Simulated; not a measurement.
Single-point calculation of WN2

- system: WN2 (P6₃/mmc, 6 atoms in the cell)
- method: DFT, PBE, plane waves, PAW, no spin polarisation

The structure derives from a Materials Project entry. Figures and captions count atoms from 1; the log counts them from 0 in places.

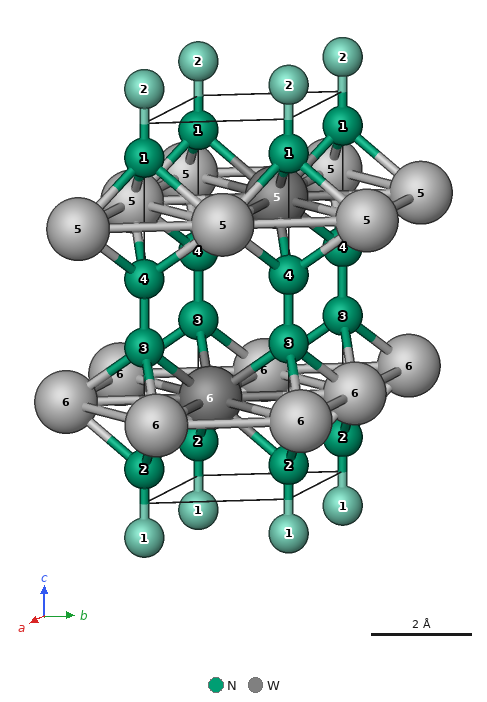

Figure 1. The input geometry (ball-and-stick view of the cell of the calculation, seen slightly off an axis; neighbours outside the cell are drawn fainter; atoms are numbered from 1 in the order of the input). An atom can appear more than once, as a periodic image.

**The input**
```yaml
crystal:
  lattice:
    - [2.920154732031, 0.0, 0.0]
    - [-1.460077366015, 2.52892818092, 0.0]
    - [0.0, 0.0, 7.774174135429]
  atoms:
    - { symbol: "N", position: [5.566283548574e-33, 1.089826030962e-32, 0.9097871665627] }
    - { symbol: "N", position: [-5.164701488325e-33, -1.091516994547e-32, 0.09021283343732] }
    - { symbol: "N", position: [-4.81324130703e-33, -1.091516994547e-32, 0.4097871665627] }
    - { symbol: "N", position: [5.417738997559e-33, 1.130409157018e-32, 0.5902128334373] }
    - { symbol: W, position: [0.3333333333333, 0.6666666666667, 0.75] }
    - { symbol: W, position: [0.6666666666667, 0.3333333333333, 0.25] }
basis:
  ecutwfc: "36.7 Ry"
  ecutrho_ratio: 4
kpoints:
  mp_grid: { grid: [10, 10, 4] }
hamiltonian:
  xc: pbe
scf:
  occupations: { method: gaussian, width: 0.05 }
output:
  forces: true
  stress: true
  write_density: true
  write_potential: true
  elf: true
  volumetric_format: npy
```

Hardware: 4 threads of Arm Neoverse V1, 24 GiB of memory available, shared host.

Command:
```bash
dft run input.yaml --threads 4 --pin off --max-ram 8192MiB --backend cpu --events-out ev --progress --plain --runs-dir out
```

**Log**
```
Engine: dft, aarch64-unknown-linux-gnu
Pseudopotentials: kind: paw
Pseudopotential: N, paw, valence charge 5, recommended cutoff 420 eV (normal), N.paw
Pseudopotential: W, paw, valence charge 14, recommended cutoff 420 eV (normal), W.paw
Functional definition: PBE
  parameter kappa = 0.804
  parameter beta = 0.06672455060314922
  exchange = pbe_x(kappa = kappa, mu = beta*pi^2/3)
  correlation = pbe_c(beta = beta)
Crystal: 6 atoms, lattice volume = 57.411 Å³
Basis set: ecut = 499.3289376138798 eV, 1457 PW (Γ), exchange–correlation on 48×48×120 points (8 copies of the dense FFT grid, shifted against one another)
Bands: 30, of which v1, the nominal top of the filled ones, is band 24 counted from 1 (23 counted from 0)
Symmetry: 24 space group operations
Space group: P63/mmc (ITA 194), of the structure as read, at distance tolerance 3.9e-5 Å
k-points: 42 of 400
Non-local potential: N, projectors of the file, l = 0: 2, l = 1: 2, l = 2: 1
Non-local potential: W, projectors of the file, l = 0: 3, l = 1: 2, l = 2: 2, l = 3: 1
PAW form: soft (Blöchl's): semilocal exchange-correlation on the pseudo side does not see the compensation charge
PAW one-centre angular grid: N, 110 points (default); XC on 64 Gauss nodes
PAW one-centre angular grid: W, 590 points (default); XC on 64 Gauss nodes
Initial density: superposition of atomic densities (neutral atoms: chi_scale 0, normalization atom), corrected by the library's trained network
Initial wavefunctions: pseudopotential atomic-orbital guess
Functional: x = pbe(κ = 0.804, μ = 0.2195149727645171), c = pbe(β = 0.06672455060314922)
SCF iter   1: F=—  HF=-22307.247750 eV  |F-HF|=—  |Δ(HF+E_count)|=         —  Δρ=1.25e-2  dr2=6.29e-2  ethr=1.77e-3  ⟨swp⟩=6.0  Hψ=5556  notcnv=0
preconditioner: auto → Resta (q_TF=auto, 2.648 Å⁻¹)  ε∞=7.1  [insulator: Δε(μ)=1.518 eV  Ē_g=11.241 eV  σ=0.050 eV  W_gap=1.00  n_scr=24 (ndim 8)  ℏωp=27.7 eV  f_vac=0.000  D(μ)=0.00/eV (n_scr^D=0)  ε∞_Penn≈7.1]
SCF iter   2: F=—  HF=-22307.244630 eV  |F-HF|=—  |Δ(HF+E_count)|=   3.12e-3  Δρ=6.65e-3  dr2=1.84e-2  ethr=1.31e-4  ⟨swp⟩=1.2  Hψ=1607  notcnv=0  defer=2
SCF iter   3: F=—  HF=-22307.243382 eV  |F-HF|=—  |Δ(HF+E_count)|=   1.25e-3  Δρ=8.38e-4  dr2=4.11e-4  ethr=3.84e-5  ⟨swp⟩=2.0  Hψ=1580  notcnv=0  defer=2
SCF iter   4: F=—  HF=-22307.243446 eV  |F-HF|=—  |Δ(HF+E_count)|=   6.40e-5  Δρ=2.32e-4  dr2=2.83e-5  ethr=8.56e-7  ⟨swp⟩=2.1  Hψ=1819  notcnv=0  defer=2
SCF iter   5: F=—  HF=-22307.243449 eV  |F-HF|=—  |Δ(HF+E_count)|=   2.85e-6  Δρ=4.42e-5  dr2=8.40e-7  ethr=5.89e-8  ⟨swp⟩=2.0  Hψ=1864  notcnv=0  defer=2
SCF iter   6: F=-22307.243450 eV  HF=-22307.243450 eV  |F-HF|=1.63e-8  |Δ(HF+E_count)|=   1.04e-6  Δρ=6.47e-6  dr2=1.66e-8  ethr=2.08e-10  ⟨swp⟩=14.8  Hψ=9998  notcnv=0
SCF 1 converged in 6 iterations: F = -22307.243450 eV  dr2 = 1.66e-8
  greatest PAW one-centre occupation: 1.000 electrons in one spin orbital (limit 2), on the W atom at site 5 (counted from 0), in its partial waves of l = 0
SCF converged after 6 iterations
Free energy (F): -22307.243450 eV
Harris-Foulkes:  -22307.243450 eV  (|F-HF|=1.63e-8)
Internal energy: -22307.243450 eV  (E = F + TS)
E sigma→0 (E₀):  -22307.243450 eV
Fermi energy:    18.141427 eV
--- Per-component energies (eV) ---
  E_band       = -173.446661
  E_kinetic    = 1431.471083
  E_local      = -2118.277762  (includes V_loc(G=0)·N_el)
  E_nonlocal   = 180.605596
  E_hartree    = 721.495260
  E_xc         = -774.714786
  E_vxc        = -783.908743  (∫ρ·V_xc dr)
  E_paw        = -17633.884100  (= ΣΔE_a)
  E_vpaw       = -326.324651  (= ΣTr[D̂ρ^β])
  E_aug_tail   = -0.000001  (compensation charges beyond the density's cutoff)
  E_ewald      = -4113.938741
  E_smearing   = -0.000000  (= −TS)
  E_closure    = 0.000000  (closes the sum)
  Σ components = -22307.243450   (vs F -22307.243450, Δ=0.00e0)
--- Forces (eV/Å), atoms counted from 1 ---
  atom   1  N      0.00000000     0.00000000    -0.00312165
  atom   2  N     -0.00000000    -0.00000000     0.00312165
  atom   3  N     -0.00000000    -0.00000000    -0.00312165
  atom   4  N      0.00000000     0.00000000     0.00312165
  atom   5  W      0.00000000     0.00000000     0.00000000
  atom   6  W     -0.00000000    -0.00000000     0.00000000
  max |Σ_I F_I| component: 1.11e-16 eV/Å
--- Stress (GPa, compression-positive) ---
        3.153893      -0.000000       0.000000
       -0.000000       3.153893       0.000000
        0.000000       0.000000       2.982713
  P = ⅓ Tr σ = 3.0968 GPa (30.968 kbar)
--- Band table (eV; the first three rows and the last of 42) ---
  k-point 0: bands = ["-56.9805", "-56.9803", "-21.2557", "-21.2219", "-21.0058", "-21.0058", "-21.0057", "-21.0057", "-3.1429", "-2.1503", "1.8553", "5.7831", "6.4656", "11.5692", "11.5692", "11.9062", "12.6067", "12.6067", "13.3738", "13.3738", "14.4497", "15.5835", "15.5835", "16.6703", "19.0557", "19.0557", "20.5163", "20.5163", "21.2128", "21.7245"]
  k-point 1: bands = ["-56.9805", "-56.9803", "-21.2508", "-21.2269", "-21.0058", "-21.0058", "-21.0057", "-21.0057", "-3.0286", "-2.3407", "2.2499", "4.5572", "7.8069", "11.0440", "11.6527", "11.6527", "12.2891", "12.2891", "13.8260", "13.8260", "15.0970", "15.2737", "15.2737", "16.5162", "19.2899", "19.2899", "20.2934", "20.2934", "21.2635", "21.8510"]
  k-point 2: bands = ["-56.9804", "-56.9804", "-21.2389", "-21.2389", "-21.0057", "-21.0057", "-21.0057", "-21.0057", "-2.7196", "-2.7196", "3.2406", "3.2406", "9.4742", "9.4742", "11.9002", "11.9002", "11.9002", "11.9002", "14.5789", "14.5789", "14.5789", "14.5789", "15.9889", "15.9889", "19.7957", "19.7957", "19.7957", "19.7957", "21.5273", "21.5273"]
  k-point 41: bands = ["-56.9166", "-56.9166", "-21.6678", "-21.6678", "-21.4791", "-21.4791", "-21.0534", "-21.0534", "-1.7029", "-1.7029", "4.3927", "4.3927", "9.1364", "9.1364", "9.3297", "9.3297", "10.9923", "10.9923", "12.9889", "12.9889", "15.0823", "15.0823", "17.3676", "17.3676", "19.3357", "19.3357", "20.8634", "20.8634", "23.0962", "23.0962"]
```

**File v_z.tsv**
```
# z_ang	v_es[eV]	v_tot[eV]
# format = dft-planar-average/11
# xc	pbe
# density_cutoff_ev	1997.3157504555193
# datasets	N=:simpson_from_first_knot:soft	W=:simpson_from_first_knot:soft
# lattice	2.920154732	-0.000000000	0.000000000
# lattice	-1.460077366	2.528928181	0.000000000
# lattice	0.000000000	0.000000000	7.774174135
# sites	6
# site	7	0.000000000	0.000000000	7.072843859
# site	7	0.000000000	-0.000000000	0.701330276
# site	7	0.000000000	-0.000000000	3.185756791
# site	7	-0.000000000	0.000000000	4.588417344
# site	74	0.000000000	1.685952121	5.830630602
# site	74	1.460077366	0.842976060	1.943543534
0.000000	1.727096e1	7.957316e0
0.129570	1.641395e1	6.888012e0
0.259139	1.443585e1	4.304799e0
0.388709	1.213376e1	1.194214e0
0.518278	1.008315e1	-1.656585e0
0.647848	8.698984e0	-3.709376e0
0.777417	8.035037e0	-4.850498e0
0.906987	7.871079e0	-5.313343e0
1.036557	7.659983e0	-5.729072e0
1.166126	6.820978e0	-6.785704e0
1.295696	5.133856e0	-8.808974e0
1.425265	2.642617e0	-1.181852e1
1.554835	-2.194519e-1	-1.531500e1
1.684404	-2.636178e0	-1.832051e1
1.813974	-4.177879e0	-2.028025e1
1.943544	-4.712947e0	-2.097797e1
2.073113	-4.177879e0	-2.028025e1
2.202683	-2.636178e0	-1.832051e1
2.332252	-2.194519e-1	-1.531500e1
2.461822	2.642617e0	-1.181852e1
2.591391	5.133856e0	-8.808974e0
2.720961	6.820978e0	-6.785704e0
2.850531	7.659983e0	-5.729072e0
2.980100	7.871079e0	-5.313343e0
3.109670	8.035037e0	-4.850498e0
3.239239	8.698984e0	-3.709376e0
3.368809	1.008315e1	-1.656585e0
3.498378	1.213376e1	1.194214e0
3.627948	1.443585e1	4.304799e0
3.757517	1.641395e1	6.888012e0
3.887087	1.727096e1	7.957316e0
4.016657	1.641395e1	6.888012e0
4.146226	1.443585e1	4.304799e0
4.275796	1.213376e1	1.194214e0
4.405365	1.008315e1	-1.656585e0
4.534935	8.698984e0	-3.709376e0
4.664504	8.035037e0	-4.850498e0
4.794074	7.871079e0	-5.313343e0
4.923644	7.659983e0	-5.729072e0
5.053213	6.820978e0	-6.785704e0
5.182783	5.133856e0	-8.808974e0
5.312352	2.642617e0	-1.181852e1
5.441922	-2.194519e-1	-1.531500e1
5.571491	-2.636178e0	-1.832051e1
5.701061	-4.177879e0	-2.028025e1
5.830631	-4.712947e0	-2.097797e1
5.960200	-4.177879e0	-2.028025e1
6.089770	-2.636178e0	-1.832051e1
6.219339	-2.194519e-1	-1.531500e1
6.348909	2.642617e0	-1.181852e1
6.478478	5.133856e0	-8.808974e0
6.608048	6.820978e0	-6.785704e0
6.737618	7.659983e0	-5.729072e0
6.867187	7.871079e0	-5.313343e0
6.996757	8.035037e0	-4.850498e0
7.126326	8.698984e0	-3.709376e0
7.255896	1.008315e1	-1.656585e0
7.385465	1.213376e1	1.194214e0
7.515035	1.443585e1	4.304799e0
7.644605	1.641395e1	6.888012e0
```

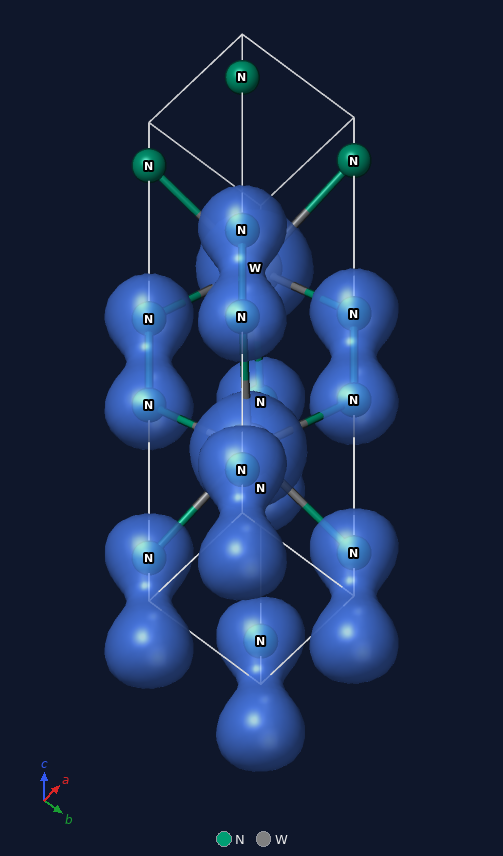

Figure 2. Isosurface of the valence charge density (pseudo) at 1.5 e/Å³ (blue), seen at an oblique angle. Sticks mark near contacts. The outline is the cell set on symmetry axes. At this value the density breaks into separate islands; it holds about 55 % of the electrons treated as valence (semicore included). It is pinched off along the W–N (2.09 Å) and W–W (2.92 Å) contacts. On the grid the lowest density along these lines, outside the cores, is 2.2 e/Å³ (N–N, 1.40 Å), 0.77 e/Å³ (W–N, 2.09 Å) and 0.33 e/Å³ (W–W, 2.92 Å). The fields are those of the smooth PAW valence density.

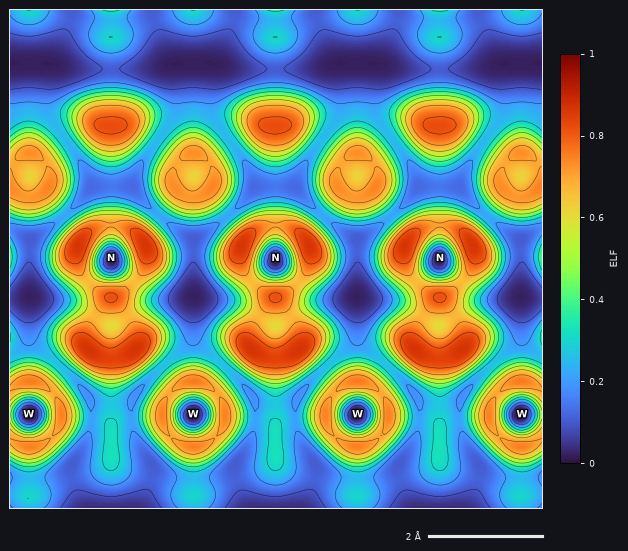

Figure 3. Electron localisation function on the (011) plane of the conventional cell. Atoms in the plane: N and W. W–W (2.92 Å): the ELF is about 0.30 at the midpoint. The strong features right at W lie inside the PAW spheres (semicore, d or f shells) and say nothing about bonding.

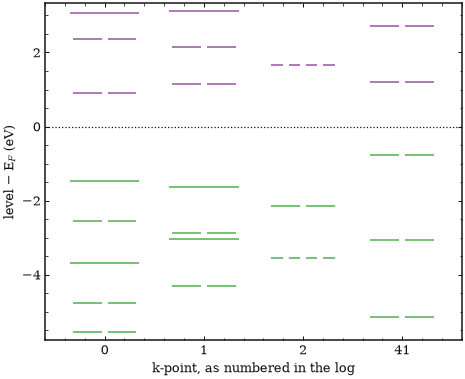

Figure 4. Kohn–Sham levels near the Fermi level (dotted) at the few k-points that the log prints; levels within 0.02 eV of each other stand side by side. Among these points the highest filled and lowest empty levels are 1.69 eV apart; the gap on the full mesh, 1.55 eV, has an edge at a point that isn't printed.

**Summary**

```tsv
quantity	value
outcome	converged
space group (tolerance 0.01 Å)	P6₃/mmc (194)
electrons treated	48
free energy	−22307.2435 eV
Fermi energy	18.141 eV
gap on the k-point mesh	1.55 eV
pressure	3.10 GPa
largest force (length of the vector)	0.003 eV/Å
wall time	1.7 s (CPU time 6.2 s)
peak memory	0.41 GiB
```

**Notes**

Settings chosen away from the usual ones: basis.ecutwfc = "36.7 Ry". Spin–orbit coupling is left out, which matters for W.
